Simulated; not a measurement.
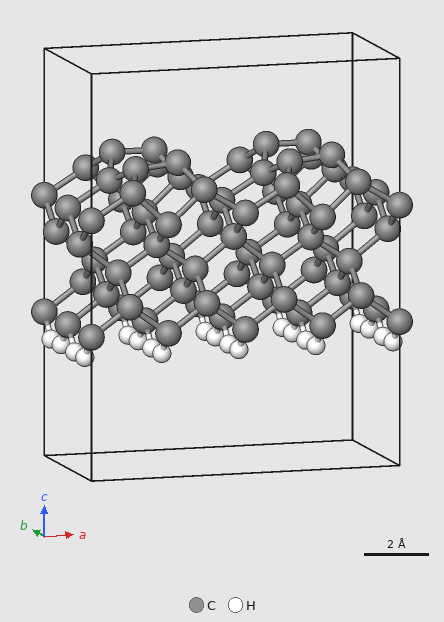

The structure as given in the input (ball-and-stick view of the 2 × 1 repeat of the cell, with the vacuum cut short, seen slightly off an axis).

# C₇H₂: geometry relaxation (part 1 of 3)

C₇H₂ (slab, 36 atoms in the cell), computed with DFT PBE, scalar-relativistic, plane waves, PAW, no spin polarisation.

The structure derives from an entry of the Crystallography Open Database. The input holds or restrains some coordinates.

**What the program printed**
```
Engine: dft, x86_64-unknown-linux-gnu
Pseudopotentials: kind: paw
Pseudopotential: C, paw, valence charge 4, recommended cutoff 420 eV (normal), C.paw
Pseudopotential: H, paw, valence charge 1, recommended cutoff 420 eV (normal), H.paw
Functional definition: PBE
  parameter kappa = 0.804
  parameter beta = 0.06672455060314922
  exchange = pbe_x(kappa = kappa, mu = beta*pi^2/3)
  correlation = pbe_c(beta = beta)
Crystal: 36 atoms, lattice volume = 481.125 Å³
Basis set: ecut = 420 eV, 9419 PW (Γ), exchange–correlation on 72×72×256 points (8 copies of the dense FFT grid, shifted against one another)
Bands: 96, of which v1, the nominal top of the filled ones, is band 60 counted from 1 (59 counted from 0)
Symmetry: 2 space group operations
Space group: Pm (ITA 6), of the structure as read, at distance tolerance 7.8e-5 Å
k-points: 9 of 25 (time reversal used)
Non-local potential: C, projectors of the file, l = 0: 2, l = 1: 2, l = 2: 1
Non-local potential: H, projectors of the file, l = 0: 2, l = 1: 1
PAW form: soft (Blöchl's): semilocal exchange-correlation on the pseudo side does not see the compensation charge
PAW one-centre angular grid: C, 110 points (default); XC on 64 Gauss nodes
PAW one-centre angular grid: H, 110 points (default); XC on 64 Gauss nodes
Initial density: superposition of atomic densities (neutral atoms: chi_scale 0, normalization atom), corrected by the library's trained network
Initial wavefunctions: pseudopotential atomic-orbital guess
Functional: x = pbe(κ = 0.804, μ = 0.2195149727645171), c = pbe(β = 0.06672455060314922)
SCF iter   1: F=—  HF=-7135.852981 eV  |F-HF|=—  |Δ(HF+E_count)|=         —  Δρ=1.15e-2  dr2=1.43e0  ethr=1.77e-3  p=-0.255 e·Å  D=-9.59e-2 V/Å  ΔV_dip=1.81 eV  dr2_dipole=7.33e-2  V_vac-E_F(+/−)=4.21/2.40 eV  ⟨swp⟩=9.3  Hψ=5295  notcnv=0  defer=176
efield: sawtooth ramp at fractional position 0.8443 (placed from the atoms, in the widest stretch of the axis that holds none; the zero of the levels goes with the place), width 0.0400; the density the first Hamiltonian is built on has a dipole p = -0.255 e·Å; the dipole correction subtracts the counter field D = -9.59e-2 V/Å, which shifts the + side's vacuum level by +1.81 eV against the − side's; the planar-averaged density in the ramp window peaks in size at 1.2e-4 e/Å³
preconditioner: auto → Resta (q_TF=auto, 2.165 Å⁻¹)  ε∞=2.5  [insulator: Δε(μ)=0.837 eV  Ē_g=15.358 eV  σ=0.050 eV  W_gap=1.00  n_scr=84 (ndim 8)  ℏωp=18.5 eV  f_vac=0.547  D(μ)=0.00/eV (n_scr^D=0)  ε∞_Penn≈2.5  vacuum switching on, ρ_ref=1.7e-2 e/Å³]
SCF iter   2: F=—  HF=-7135.587191 eV  |F-HF|=—  |Δ(HF+E_count)|=   2.66e-1  Δρ=6.13e-3  dr2=2.19e-1  ethr=1.19e-3  p=-0.438 e·Å  D=-1.65e-1 V/Å  ΔV_dip=3.11 eV  dr2_dipole=2.03e-3  V_vac-E_F(+/−)=4.84/1.74 eV  ⟨swp⟩=2.2  Hψ=1231  notcnv=0  defer=282
SCF iter   3: F=—  HF=-7135.560578 eV  |F-HF|=—  |Δ(HF+E_count)|=   2.66e-2  Δρ=3.03e-3  dr2=4.24e-2  ethr=1.83e-4  p=-0.440 e·Å  D=-1.65e-1 V/Å  ΔV_dip=3.12 eV  dr2_dipole=3.21e-3  V_vac-E_F(+/−)=4.82/1.70 eV  ⟨swp⟩=2.0  Hψ=1184  notcnv=0  defer=282
SCF iter   4: F=—  HF=-7135.559137 eV  |F-HF|=—  |Δ(HF+E_count)|=   1.44e-3  Δρ=1.62e-3  dr2=1.44e-2  ethr=3.54e-5  p=-0.483 e·Å  D=-1.82e-1 V/Å  ΔV_dip=3.43 eV  dr2_dipole=3.72e-4  V_vac-E_F(+/−)=4.89/1.46 eV  ⟨swp⟩=2.0  Hψ=1133  notcnv=0  defer=282
SCF iter   5: F=—  HF=-7135.558724 eV  |F-HF|=—  |Δ(HF+E_count)|=   4.12e-4  Δρ=4.40e-4  dr2=1.02e-3  ethr=1.20e-5  p=-0.511 e·Å  D=-1.92e-1 V/Å  ΔV_dip=3.62 eV  dr2_dipole=4.10e-8  V_vac-E_F(+/−)=4.94/1.32 eV  ⟨swp⟩=2.3  Hψ=1122  notcnv=0  defer=282
SCF iter   6: F=—  HF=-7135.558789 eV  |F-HF|=—  |Δ(HF+E_count)|=   6.47e-5  Δρ=2.02e-4  dr2=1.64e-4  ethr=8.50e-7  p=-0.516 e·Å  D=-1.94e-1 V/Å  ΔV_dip=3.66 eV  dr2_dipole=3.00e-6  V_vac-E_F(+/−)=4.95/1.29 eV  ⟨swp⟩=2.2  Hψ=1318  notcnv=0  defer=281
SCF iter   7: F=—  HF=-7135.558808 eV  |F-HF|=—  |Δ(HF+E_count)|=   1.93e-5  Δρ=7.95e-5  dr2=2.70e-5  ethr=1.36e-7  p=-0.518 e·Å  D=-1.95e-1 V/Å  ΔV_dip=3.68 eV  dr2_dipole=2.47e-6  V_vac-E_F(+/−)=4.96/1.28 eV  ⟨swp⟩=2.0  Hψ=1042  notcnv=0  defer=281
SCF iter   8: F=-7135.558813 eV  HF=-7135.558812 eV  |F-HF|=4.67e-7  |Δ(HF+E_count)|=   3.64e-6  Δρ=1.80e-5  dr2=1.32e-6  ethr=1.87e-8  p=-0.520 e·Å  D=-1.95e-1 V/Å  ΔV_dip=3.69 eV  dr2_dipole=1.37e-7  V_vac-E_F(+/−)=4.96/1.28 eV  ⟨swp⟩=39.6  Hψ=7804  notcnv=0
SCF 1 converged in 8 iterations: F = -7135.558813 eV  dr2 = 1.32e-6
  greatest PAW one-centre occupation: 0.678 electrons in one spin orbital (limit 2), on the C atom at site 24 (counted from 0), in its partial waves of l = 0
relax step   1: F+E_penalty+E_count = -7135.55881256 eV  Δ(F+E_penalty+E_count) = +0.000e0 eV  max|allowed force component| = 1.026e0 eV/Å  Δτ_max = 0.0000 Å  (8 SCF iters, dr2 threshold 2.25e-5 eV, accepted)
Initial density: handed on by an earlier stage of this run
Initial wavefunctions: those handed on with the density
iter 1 solved again at ethr=2.10e-5 eV; its pass at ethr=3.10e-3 eV (dr2=2.52e-2 eV) is discarded
SCF iter   1: F=—  HF=-7135.635358 eV  |F-HF|=—  |Δ(HF+E_count)|=         —  Δρ=2.74e-3  dr2=2.56e-2  ethr=2.10e-5  p=-0.520 e·Å  D=-1.95e-1 V/Å  ΔV_dip=3.69 eV  dr2_dipole=5.59e-4  V_vac-E_F(+/−)=4.97/1.29 eV  ⟨swp⟩=2.0  Hψ=2514  notcnv=0  defer=274
efield: sawtooth ramp at fractional position 0.8443 (handed on by an earlier solve), width 0.0400; the density the first Hamiltonian is built on has a dipole p = -0.520 e·Å; the dipole correction subtracts the counter field D = -1.95e-1 V/Å, which shifts the + side's vacuum level by +3.69 eV against the − side's; the planar-averaged density in the ramp window peaks in size at 3.5e-6 e/Å³
preconditioner: auto → Resta (q_TF=auto, 2.165 Å⁻¹)  ε∞=2.4  [insulator: Δε(μ)=1.287 eV  Ē_g=15.440 eV  σ=0.050 eV  W_gap=1.00  n_scr=84 (ndim 8)  ℏωp=18.5 eV  f_vac=0.554  D(μ)=0.00/eV (n_scr^D=0)  ε∞_Penn≈2.4  vacuum switching on, ρ_ref=1.7e-2 e/Å³]
SCF iter   2: F=—  HF=-7135.630703 eV  |F-HF|=—  |Δ(HF+E_count)|=   4.65e-3  Δρ=1.23e-3  dr2=5.43e-3  ethr=2.10e-5  p=-0.508 e·Å  D=-1.91e-1 V/Å  ΔV_dip=3.61 eV  dr2_dipole=3.10e-4  V_vac-E_F(+/−)=4.96/1.35 eV  ⟨swp⟩=2.0  Hψ=920  notcnv=0  defer=274
SCF iter   3: F=—  HF=-7135.630120 eV  |F-HF|=—  |Δ(HF+E_count)|=   5.83e-4  Δρ=7.72e-4  dr2=2.55e-3  ethr=4.52e-6  p=-0.517 e·Å  D=-1.95e-1 V/Å  ΔV_dip=3.67 eV  dr2_dipole=6.10e-6  V_vac-E_F(+/−)=4.98/1.31 eV  ⟨swp⟩=2.0  Hψ=1032  notcnv=0  defer=274
SCF iter   4: F=—  HF=-7135.629809 eV  |F-HF|=—  |Δ(HF+E_count)|=   3.11e-4  Δρ=2.80e-4  dr2=3.49e-4  ethr=2.12e-6  p=-0.518 e·Å  D=-1.95e-1 V/Å  ΔV_dip=3.68 eV  dr2_dipole=5.43e-7  V_vac-E_F(+/−)=4.98/1.31 eV  ⟨swp⟩=2.0  Hψ=966  notcnv=0  defer=274
SCF iter   5: F=-7135.629774 eV  HF=-7135.629774 eV  |F-HF|=6.43e-7  |Δ(HF+E_count)|=   3.45e-5  Δρ=6.48e-5  dr2=1.18e-5  ethr=5.48e-8  p=-0.518 e·Å  D=-1.95e-1 V/Å  ΔV_dip=3.68 eV  dr2_dipole=5.12e-7  V_vac-E_F(+/−)=4.99/1.31 eV  ⟨swp⟩=18.0  Hψ=6332  notcnv=0
SCF 2 converged in 5 iterations: F = -7135.629774 eV  dr2 = 1.18e-5
  greatest PAW one-centre occupation: 0.674 electrons in one spin orbital (limit 2), on the C atom at site 24 (counted from 0), in its partial waves of l = 0
relax step   2: F+E_penalty+E_count = -7135.62977382 eV  Δ(F+E_penalty+E_count) = -7.096e-2 eV  max|allowed force component| = 4.850e-1 eV/Å  Δτ_max = 0.0278 Å  (5 SCF iters, dr2 threshold 6.58e-5 eV, accepted)
SCF iter   1: F=—  HF=-7135.643011 eV  |F-HF|=—  |Δ(HF+E_count)|=         —  Δρ=1.54e-3  dr2=9.46e-3  ethr=5.07e-5  p=-0.518 e·Å  D=-1.95e-1 V/Å  ΔV_dip=3.68 eV  dr2_dipole=1.70e-4  V_vac-E_F(+/−)=4.99/1.31 eV  ⟨swp⟩=2.0  Hψ=1638  notcnv=0  defer=261
efield: sawtooth ramp at fractional position 0.8443 (handed on by an earlier solve), width 0.0400; the density the first Hamiltonian is built on has a dipole p = -0.518 e·Å; the dipole correction subtracts the counter field D = -1.95e-1 V/Å, which shifts the + side's vacuum level by +3.68 eV against the − side's; the planar-averaged density in the ramp window peaks in size at 3.7e-6 e/Å³
preconditioner: auto → Resta (q_TF=auto, 2.165 Å⁻¹)  ε∞=2.4  [insulator: Δε(μ)=1.295 eV  Ē_g=15.444 eV  σ=0.050 eV  W_gap=1.00  n_scr=84 (ndim 8)  ℏωp=18.5 eV  f_vac=0.554  D(μ)=0.00/eV (n_scr^D=0)  ε∞_Penn≈2.4  vacuum switching on, ρ_ref=1.7e-2 e/Å³]
SCF iter   2: F=—  HF=-7135.641158 eV  |F-HF|=—  |Δ(HF+E_count)|=   1.85e-3  Δρ=7.80e-4  dr2=3.11e-3  ethr=7.88e-6  p=-0.512 e·Å  D=-1.92e-1 V/Å  ΔV_dip=3.63 eV  dr2_dipole=8.00e-5  V_vac-E_F(+/−)=4.97/1.34 eV  ⟨swp⟩=2.1  Hψ=1359  notcnv=0  defer=261
SCF iter   3: F=—  HF=-7135.640756 eV  |F-HF|=—  |Δ(HF+E_count)|=   4.02e-4  Δρ=4.53e-4  dr2=7.87e-4  ethr=2.59e-6  p=-0.515 e·Å  D=-1.94e-1 V/Å  ΔV_dip=3.66 eV  dr2_dipole=5.95e-7  V_vac-E_F(+/−)=4.98/1.33 eV  ⟨swp⟩=2.0  Hψ=1021  notcnv=0  defer=261
SCF iter   4: F=—  HF=-7135.640662 eV  |F-HF|=—  |Δ(HF+E_count)|=   9.39e-5  Δρ=2.13e-4  dr2=1.43e-4  ethr=6.56e-7  p=-0.517 e·Å  D=-1.95e-1 V/Å  ΔV_dip=3.67 eV  dr2_dipole=5.89e-6  V_vac-E_F(+/−)=4.99/1.32 eV  ⟨swp⟩=2.1  Hψ=875  notcnv=0  defer=261
SCF iter   5: F=-7135.640641 eV  HF=-7135.640643 eV  |F-HF|=1.25e-6  |Δ(HF+E_count)|=   1.92e-5  Δρ=5.88e-5  dr2=8.57e-6  ethr=1.23e-8  p=-0.517 e·Å  D=-1.94e-1 V/Å  ΔV_dip=3.67 eV  dr2_dipole=2.15e-8  V_vac-E_F(+/−)=4.99/1.32 eV  ⟨swp⟩=15.8  Hψ=5871  notcnv=0
SCF 3 converged in 5 iterations: F = -7135.640641 eV  dr2 = 8.57e-6
  greatest PAW one-centre occupation: 0.672 electrons in one spin orbital (limit 2), on the C atom at site 24 (counted from 0), in its partial waves of l = 0
relax step   3: F+E_penalty+E_count = -7135.64064131 eV  Δ(F+E_penalty+E_count) = -1.087e-2 eV  max|allowed force component| = 7.048e-2 eV/Å  Δτ_max = 0.0139 Å  (5 SCF iters, dr2 threshold 1.47e-5 eV, accepted)
SCF iter   1: F=—  HF=-7135.641175 eV  |F-HF|=—  |Δ(HF+E_count)|=         —  Δρ=3.02e-4  dr2=4.42e-4  ethr=2.22e-6  p=-0.517 e·Å  D=-1.94e-1 V/Å  ΔV_dip=3.67 eV  dr2_dipole=2.94e-7  V_vac-E_F(+/−)=4.99/1.32 eV  ⟨swp⟩=2.0  Hψ=1548  notcnv=0  defer=9
efield: sawtooth ramp at fractional position 0.8443 (handed on by an earlier solve), width 0.0400; the density the first Hamiltonian is built on has a dipole p = -0.517 e·Å; the dipole correction subtracts the counter field D = -1.94e-1 V/Å, which shifts the + side's vacuum level by +3.67 eV against the − side's; the planar-averaged density in the ramp window peaks in size at 3.7e-6 e/Å³
preconditioner: auto → Resta (q_TF=auto, 2.165 Å⁻¹)  ε∞=2.4  [insulator: Δε(μ)=1.286 eV  Ē_g=15.441 eV  σ=0.050 eV  W_gap=1.00  n_scr=84 (ndim 8)  ℏωp=18.5 eV  f_vac=0.554  D(μ)=0.00/eV (n_scr^D=0)  ε∞_Penn≈2.4  vacuum switching on, ρ_ref=1.7e-2 e/Å³]
SCF iter   2: F=—  HF=-7135.641117 eV  |F-HF|=—  |Δ(HF+E_count)|=   5.78e-5  Δρ=1.92e-4  dr2=2.23e-4  ethr=3.68e-7  p=-0.516 e·Å  D=-1.94e-1 V/Å  ΔV_dip=3.66 eV  dr2_dipole=1.09e-7  V_vac-E_F(+/−)=4.99/1.32 eV  ⟨swp⟩=2.0  Hψ=1384  notcnv=0  defer=9
SCF iter   3: F=—  HF=-7135.641089 eV  |F-HF|=—  |Δ(HF+E_count)|=   2.88e-5  Δρ=8.68e-5  dr2=1.96e-5  ethr=1.86e-7  p=-0.516 e·Å  D=-1.94e-1 V/Å  ΔV_dip=3.66 eV  dr2_dipole=2.33e-8  V_vac-E_F(+/−)=4.99/1.32 eV  ⟨swp⟩=2.0  Hψ=952  notcnv=0  defer=9
SCF iter   4: F=—  HF=-7135.640871 eV  |F-HF|=—  |Δ(HF+E_count)|=   2.17e-4  Δρ=2.37e-5  dr2=1.35e-6  ethr=1.63e-8  p=-0.516 e·Å  D=-1.94e-1 V/Å  ΔV_dip=3.66 eV  dr2_dipole=1.46e-9  V_vac-E_F(+/−)=4.99/1.32 eV  ⟨swp⟩=2.0  Hψ=1043  notcnv=0  defer=9
SCF iter   5: F=—  HF=-7135.640871 eV  |F-HF|=—  |Δ(HF+E_count)|=   1.73e-8  Δρ=7.53e-6  dr2=1.80e-7  ethr=1.13e-9  p=-0.516 e·Å  D=-1.94e-1 V/Å  ΔV_dip=3.66 eV  dr2_dipole=2.61e-10  V_vac-E_F(+/−)=4.99/1.32 eV  ⟨swp⟩=2.0  Hψ=1120  notcnv=0  defer=9
SCF iter   6: F=-7135.640871 eV  HF=-7135.640871 eV  |F-HF|=1.89e-9  |Δ(HF+E_count)|=   5.74e-9  Δρ=2.56e-6  dr2=2.04e-8  ethr=8.33e-11  p=-0.516 e·Å  D=-1.94e-1 V/Å  ΔV_dip=3.66 eV  dr2_dipole=1.90e-10  V_vac-E_F(+/−)=4.99/1.32 eV  ⟨swp⟩=12.4  Hψ=4552  notcnv=0
SCF 4 converged in 6 iterations: F = -7135.640871 eV  dr2 = 2.04e-8
relax step   4: F+E_penalty+E_count = -7135.64087117 eV  Δ(F+E_penalty+E_count) = -2.299e-4 eV  max|allowed force component| = 1.112e-2 eV/Å  Δτ_max = 0.0025 Å  (6 SCF iters, accepted)
```

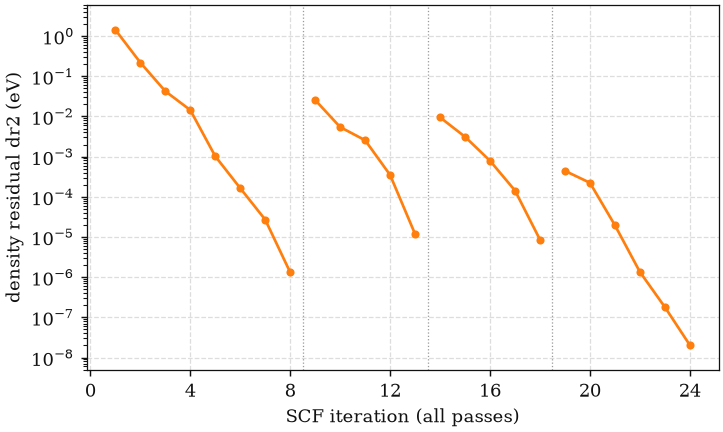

Convergence of the self-consistent field: density residual dr2 against the SCF iteration. The dotted lines part the SCF passes of the relaxation: geometry steps, rejected trials and re-solves on a re-selected basis. The passes take 8, 5, 5 and 6 iterations.

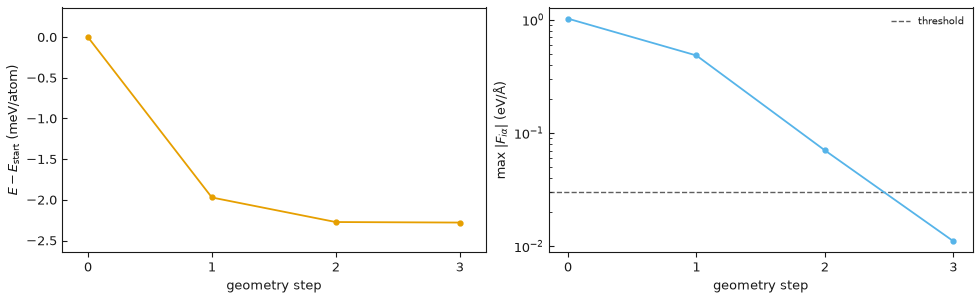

Progress of the restrained relaxation, step by step (the first geometry is step 0 here and step 1 in the log).

The PBE relaxation behind this (36 atoms in its input) needed 19 s of wall time on 4 threads of AMD EPYC 9R45 (Zen 5), with a peak memory of 1.3 GiB. Command: `dft run input.yaml --threads 4 --pin off --max-ram 12288MiB --backend cpu --events-out ev --progress --plain --runs-dir out`. The host was shared, so the time is rough. The program was a development build.
